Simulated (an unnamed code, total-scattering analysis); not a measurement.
# A molecular-dynamics model of MgCl2 and its diffraction

Aim: the structure of MgCl2 at 1050 K, and the X-ray and neutron patterns it would give.

Method: ab initio molecular dynamics with the unnamed code (PBE, plane waves, PAW set soft_1, Langevin thermostat, no spin, fixed volume). Composition: Mg 33.3, Cl 66.7 atom %; 123 atoms. The average runs over 3.9 ps of 123 atoms, so shells between rare elements are rough. Mean temperature 1031 K, largest m.s.d. 3.60 Å², energy drift -8 meV an atom (last third less first, no steady trend), Langevin friction 10 ps⁻¹; the first quarter of the run is discarded. Preparation: a classical melt of SiO2 with the elements renamed and the cell rescaled, then 2.4 ps at 1560 K with a cheaper basis and a friction of 10 ps⁻¹ (mean temperature of the first stage 1586 K), too short to forget the start in full.

**What is measured.** Cl–Mg distance: 2.42 ± 0.03 Å at 998 K. Earlier neutron scattering experiment on molten MgCl2 (ref. 16), quoted to validate the simulated Mg-Cl peak distance (neutron diffraction; “ab initio informed inelastic neutron scattering for time-resolved local   dynamics in molten MgCl2”, 2023, arxiv:2311.13537). Cl around Mg: 4.3±0.3 at 998 K. Earlier neutron scattering experiment on molten MgCl2 at about 998 K (ref. 16), quoted for comparison with simulated coordination numbers (neutron diffraction; “ab initio informed inelastic neutron scattering for time-resolved local   dynamics in molten MgCl2”, 2023, arxiv:2311.13537).

## The run

The step of 2.5 fs has to resolve the fastest vibration, that of the lightest atoms and stiffest bonds. The volume is fixed, since the run is too short for a cell to find its own; the mean pressure then hints how far the functional is from its own density, with errors up to a few GPa from cell size, k-points and loose SCF steps (the program warns of the last). One k-point, Γ, is the usual economy for a cell of this size. Smeared occupations keep the forces smooth should levels come near the Fermi energy. A Langevin thermostat samples the right structure once equilibrated, but its friction lowers diffusion.

The input, input.yaml:

```yaml
crystal:
  lattice:
    - [15.7154, 0.0, 0.0]
    - [0.0, 15.7154, 0.0]
    - [0.0, 0.0, 15.7154]
  atoms:
    - { symbol: Mg, position: [0.90968, 0.32402, 0.963] }
    - { symbol: Mg, position: [0.4335, 0.82596, 0.81878] }
    - { symbol: Mg, position: [0.59033, 0.98132, 0.78909] }
    - { symbol: Mg, position: [0.17533, 0.80556, 0.7211] }
[... 117 atom lines left out ...]
    - { symbol: Cl, position: [0.78918, 0.76721, 0.46776] }
    - { symbol: Cl, position: [0.64873, 0.5804, 0.35742] }
kpoints:
  mp_grid: { grid: [1, 1, 1] }
scf:
  occupations: { method: fermi_dirac, width: 0.0905 }
hamiltonian:
  xc: pbe
  pseudopotentials: { kind: paw, paw: { folder: soft_1 } }
output:
  forces: true
  stress: true
md:
  timestep: 2.5
  n_steps: 2049
  ensemble: nvt_langevin
  temperature: 1050.0
  initial_velocities: maxwell_boltzmann
  seed: 7
```

```console
$ dft run input.yaml --threads 16 --pin off --max-ram 32768MiB --backend cuda --events-out ev --progress --plain --runs-dir out --max-vram 78GiB
```

```text
Warning: md: disabling space-group detection — thermal motion breaks the input geometry's symmetry, so no spatial operation reduces the k-mesh or symmetrises the density; time reversal is kept, so that k and −k are [...]
Warning: output.stress: scf.convergence.dr2_threshold = 1e-7 eV (the SCF's general default) is looser than the 1.08e-8 eV advised for a printed stress (1e-10 eV for each atom of the cell: 123, of which 108 are counted). [...]
Engine: dft, aarch64-unknown-linux-gnu
Pseudopotential: Mg, paw, valence charge 10, recommended cutoff 420 eV (normal), soft_1/Mg.paw
Pseudopotential: Cl, paw, valence charge 7, recommended cutoff 420 eV (normal), soft_1/Cl.paw
Functional definition: PBE
Crystal: 123 atoms, lattice volume = 3881.292 Å³
Basis set: ecut = 420 eV, 75925 PW (Γ), exchange–correlation on 216×216×216 points (8 copies of the dense FFT grid, shifted against one another)
Bands: 615, of which v1, the nominal top of the filled ones, is band 492 counted from 1 (491 counted from 0)
k-points: 1
[... other set-up lines, SCF lines and steps between those shown are left out ...]
md step     0: t =     0.00 fs  T =  1041.5 K  F+E_penalty+E_count = -167580.37088254 eV  E_kin = 16.558206 eV  P_inst = 0.4385 GPa  (10 SCF iters)
md step     1: t =     2.50 fs  T =   995.6 K  F+E_penalty+E_count = -167580.34706020 eV  E_kin = 15.828619 eV  P_inst = 0.3730 GPa  (8 SCF iters)
md step    82: t =   205.00 fs  T =  1042.9 K  F+E_penalty+E_count = -167587.16974421 eV  E_kin = 16.581439 eV  P_inst = 0.6477 GPa  (7 SCF iters)
md step   164: t =   410.00 fs  T =  1095.9 K  F+E_penalty+E_count = -167590.13429095 eV  E_kin = 17.423286 eV  P_inst = 0.9265 GPa  (6 SCF iters)
md step   246: t =   615.00 fs  T =  1232.2 K  F+E_penalty+E_count = -167589.82761520 eV  E_kin = 19.590343 eV  P_inst = 0.3598 GPa  (6 SCF iters)
md step   328: t =   820.00 fs  T =   972.6 K  F+E_penalty+E_count = -167588.77878810 eV  E_kin = 15.463848 eV  P_inst = 0.7737 GPa  (6 SCF iters)
md step   410: t =  1025.00 fs  T =  1103.3 K  F+E_penalty+E_count = -167592.40773920 eV  E_kin = 17.542058 eV  P_inst = 0.6363 GPa  (8 SCF iters)
md step   492: t =  1230.00 fs  T =  1004.3 K  F+E_penalty+E_count = -167588.46616600 eV  E_kin = 15.967845 eV  P_inst = 0.1413 GPa  (6 SCF iters)
md step   656: t =  1640.00 fs  T =   972.6 K  F+E_penalty+E_count = -167592.19936613 eV  E_kin = 15.463854 eV  P_inst = 0.7620 GPa  (6 SCF iters)
md step   820: t =  2050.00 fs  T =  1035.9 K  F+E_penalty+E_count = -167592.18705099 eV  E_kin = 16.469702 eV  P_inst = 0.6685 GPa  (8 SCF iters)
md step   984: t =  2460.00 fs  T =   970.9 K  F+E_penalty+E_count = -167593.48963216 eV  E_kin = 15.436463 eV  P_inst = 0.3366 GPa  (6 SCF iters)
md step  1148: t =  2870.00 fs  T =   995.0 K  F+E_penalty+E_count = -167590.92908592 eV  E_kin = 15.819966 eV  P_inst = 0.9045 GPa  (6 SCF iters)
md step  1312: t =  3280.00 fs  T =  1123.4 K  F+E_penalty+E_count = -167591.64880050 eV  E_kin = 17.861127 eV  P_inst = 0.0753 GPa  (6 SCF iters)
md step  1476: t =  3690.00 fs  T =   992.1 K  F+E_penalty+E_count = -167592.28376226 eV  E_kin = 15.773540 eV  P_inst = 0.4154 GPa  (6 SCF iters)
md step  1640: t =  4100.00 fs  T =  1088.3 K  F+E_penalty+E_count = -167594.15179342 eV  E_kin = 17.302359 eV  P_inst = 0.9871 GPa  (8 SCF iters)
md step  1804: t =  4510.00 fs  T =  1033.8 K  F+E_penalty+E_count = -167593.58805002 eV  E_kin = 16.436625 eV  P_inst = 0.7960 GPa  (6 SCF iters)
md step  1968: t =  4920.00 fs  T =  1020.7 K  F+E_penalty+E_count = -167593.68477105 eV  E_kin = 16.227309 eV  P_inst = 0.6134 GPa  (6 SCF iters)
[... the rest of the log is left out; where it ends short of n_steps, the time limit stopped the run ...]
```

It took 22 min on 1 × NVIDIA GB200 with 16 threads of Arm Neoverse V2 (shared host), peak memory 1.6 GiB.

## Analysis

S(Q) is the Faber–Ziman total, Σ ci cj fi fj (Sij − 1)/⟨f⟩² + 1. Below 4 Å⁻¹ the partials are summed on the cell's own reciprocal vectors (from 0.40 Å⁻¹) and folded with a Gaussian of σ = 0.09 Å⁻¹; above it they are transforms of g(r) out to 10.7 Å, tapered over the last 40 %. The fold lowers sharp peaks, and with so few vectors their positions are good to about 0.1 Å⁻¹. X-rays take neutral-atom form factors, neutrons coherent lengths (Mg 5.375, Cl 9.5792 fm). G(r) = 4πrρ₀[g(r) − 1] carries the resolution of a Lorch-windowed transform up to 20 Å⁻¹. The patterns are simulated, not measured. The cell is small: beyond half the box only the part of each shell inside it is counted, and low-Q values rest on few vectors. It is averaged over 129 frames.

| T (K) | state | density (g/cm³) | first clear X-ray maximum (Å⁻¹) | its height (X-ray) | first clear neutron maximum (Å⁻¹) | its height (neutron) | Mg–Cl (Å) | Cl around Mg | Cl–Cl (Å) | held | D over the elements, rough (10⁻⁹ m²/s) |
| --- | --- | --- | --- | --- | --- | --- | --- | --- | --- | --- | --- |
| 1050 | liquid | 1.670 | 2.02 | 1.26 | 2.01 | 1.42 | 2.36 | 4.53 | 3.55 | volume, 0.6 GPa mean | - |

X-ray S(Q):

```csv
Q (Å⁻¹),1050 K
0.8,0.33
1.1,0.42
1.4,0.45
1.7,0.62
2.0,1.25
2.3,0.97
2.6,0.87
2.9,0.97
3.2,1.14
3.5,1.27
3.8,1.15
4.1,0.93
4.4,0.81
4.7,0.81
5.0,0.91
5.3,1.03
5.6,1.12
5.9,1.13
6.2,1.06
6.5,0.99
6.8,0.94
7.1,0.93
7.4,0.95
7.7,0.99
8.0,1.02
8.3,1.04
8.6,1.03
8.9,1.02
```

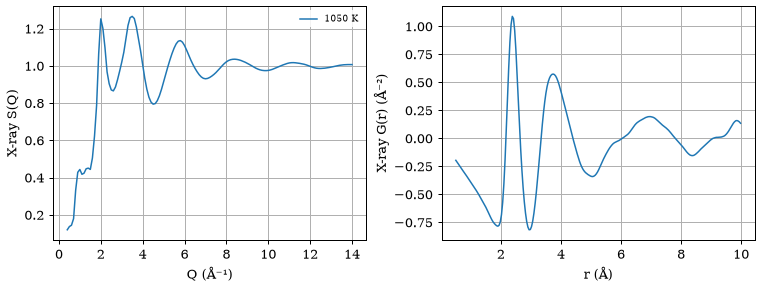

S(Q) and G(r) at each stop.

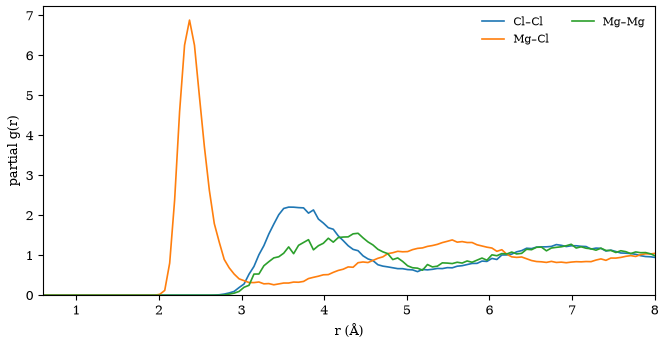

Partial pair functions at the last stop.

At 1050 K the maxima of S(Q), Q in Å⁻¹ (height), are X-ray: 2.02 (1.26), 3.50 (1.27), 5.78 (1.14); neutron: 2.01 (1.42), 3.56 (1.25), 5.78 (1.13). Its shells:

| pair | first peak (Å) | g there | first minimum (Å) | g there | neighbours | X-ray weight (f = Z) | neutron weight |
| --- | --- | --- | --- | --- | --- | --- | --- |
| Mg–Cl | 2.36 | 6.8 | 3.40 | 0.28 | 4.5 Cl per Mg, 2.3 Mg per Cl | 0.39 | 0.34 |
| Cl–Cl | 3.55 | 2.2 | 5.16 | 0.63 | 11.7 | 0.55 | 0.61 |
| Mg–Mg | 4.43 | 1.6 | 5.16 | 0.68 | 5.2 | 0.07 | 0.05 |

Bonded neighbours (only these pairs count: cutoffs Mg–Cl 3.4 Å): Mg: 3 0.5 %, 4 51 %, 5 42 %, 6 6.0 %; Cl: 2 74 %, 3 24 %, 4 1.7 %. For Mg–Cl g doesn't fall to zero at the cutoff, so those shares hang on where it is put. Cl–Mg–Cl peak at 92° and Mg–Cl–Mg peak at 116°. These counts come from 15 frames.

The tapered transform alone would put 1.27 at the X-ray maximum of 3.50 Å⁻¹, where the reciprocal vectors give 1.27; the two routes agree.

**Reading.** The first Mg–Cl shell holds 4.5 Cl at 2.36 Å. The first Cl–Cl shell holds 11.7 Cl at 3.55 Å, with no empty gap behind it, so neighbours come and go. In Bhatia–Thornton form S_CC/(c₁c₂) peaks at 2.00 Å⁻¹ with 2.48, the mark of chemical order: unlike neighbours are preferred. Unlike atoms are nearest: the pair functions peak at 2.36 Å (Mg–Cl) and 3.55 Å (Cl–Cl). The ratio of these peaks, 1.51 (±0.04), compares with 1.73 for a triangle, 1.63 for a tetrahedron and 1.41 for an octahedron, and Mg has 4.5 anions.

| quantity | measured | this run |
| --- | --- | --- |
| Cl–Mg distance (Å) | 2.42 | 2.36 |
| Cl around Mg | 4.3 | 4.5 |

Cl–Mg distance: the run is off by -0.06. Cl around Mg: the run agrees with the measurement (largest miss 0.23, allowed 0.4). Measured coordination numbers hang on where the integral is cut, by half a neighbour or more in dense liquids.

[Logs are printed without paths, hosts, clocks, repeated set-up lines and the standing remarks that a program may print on its own settings, such as how far it seeks lower states.]
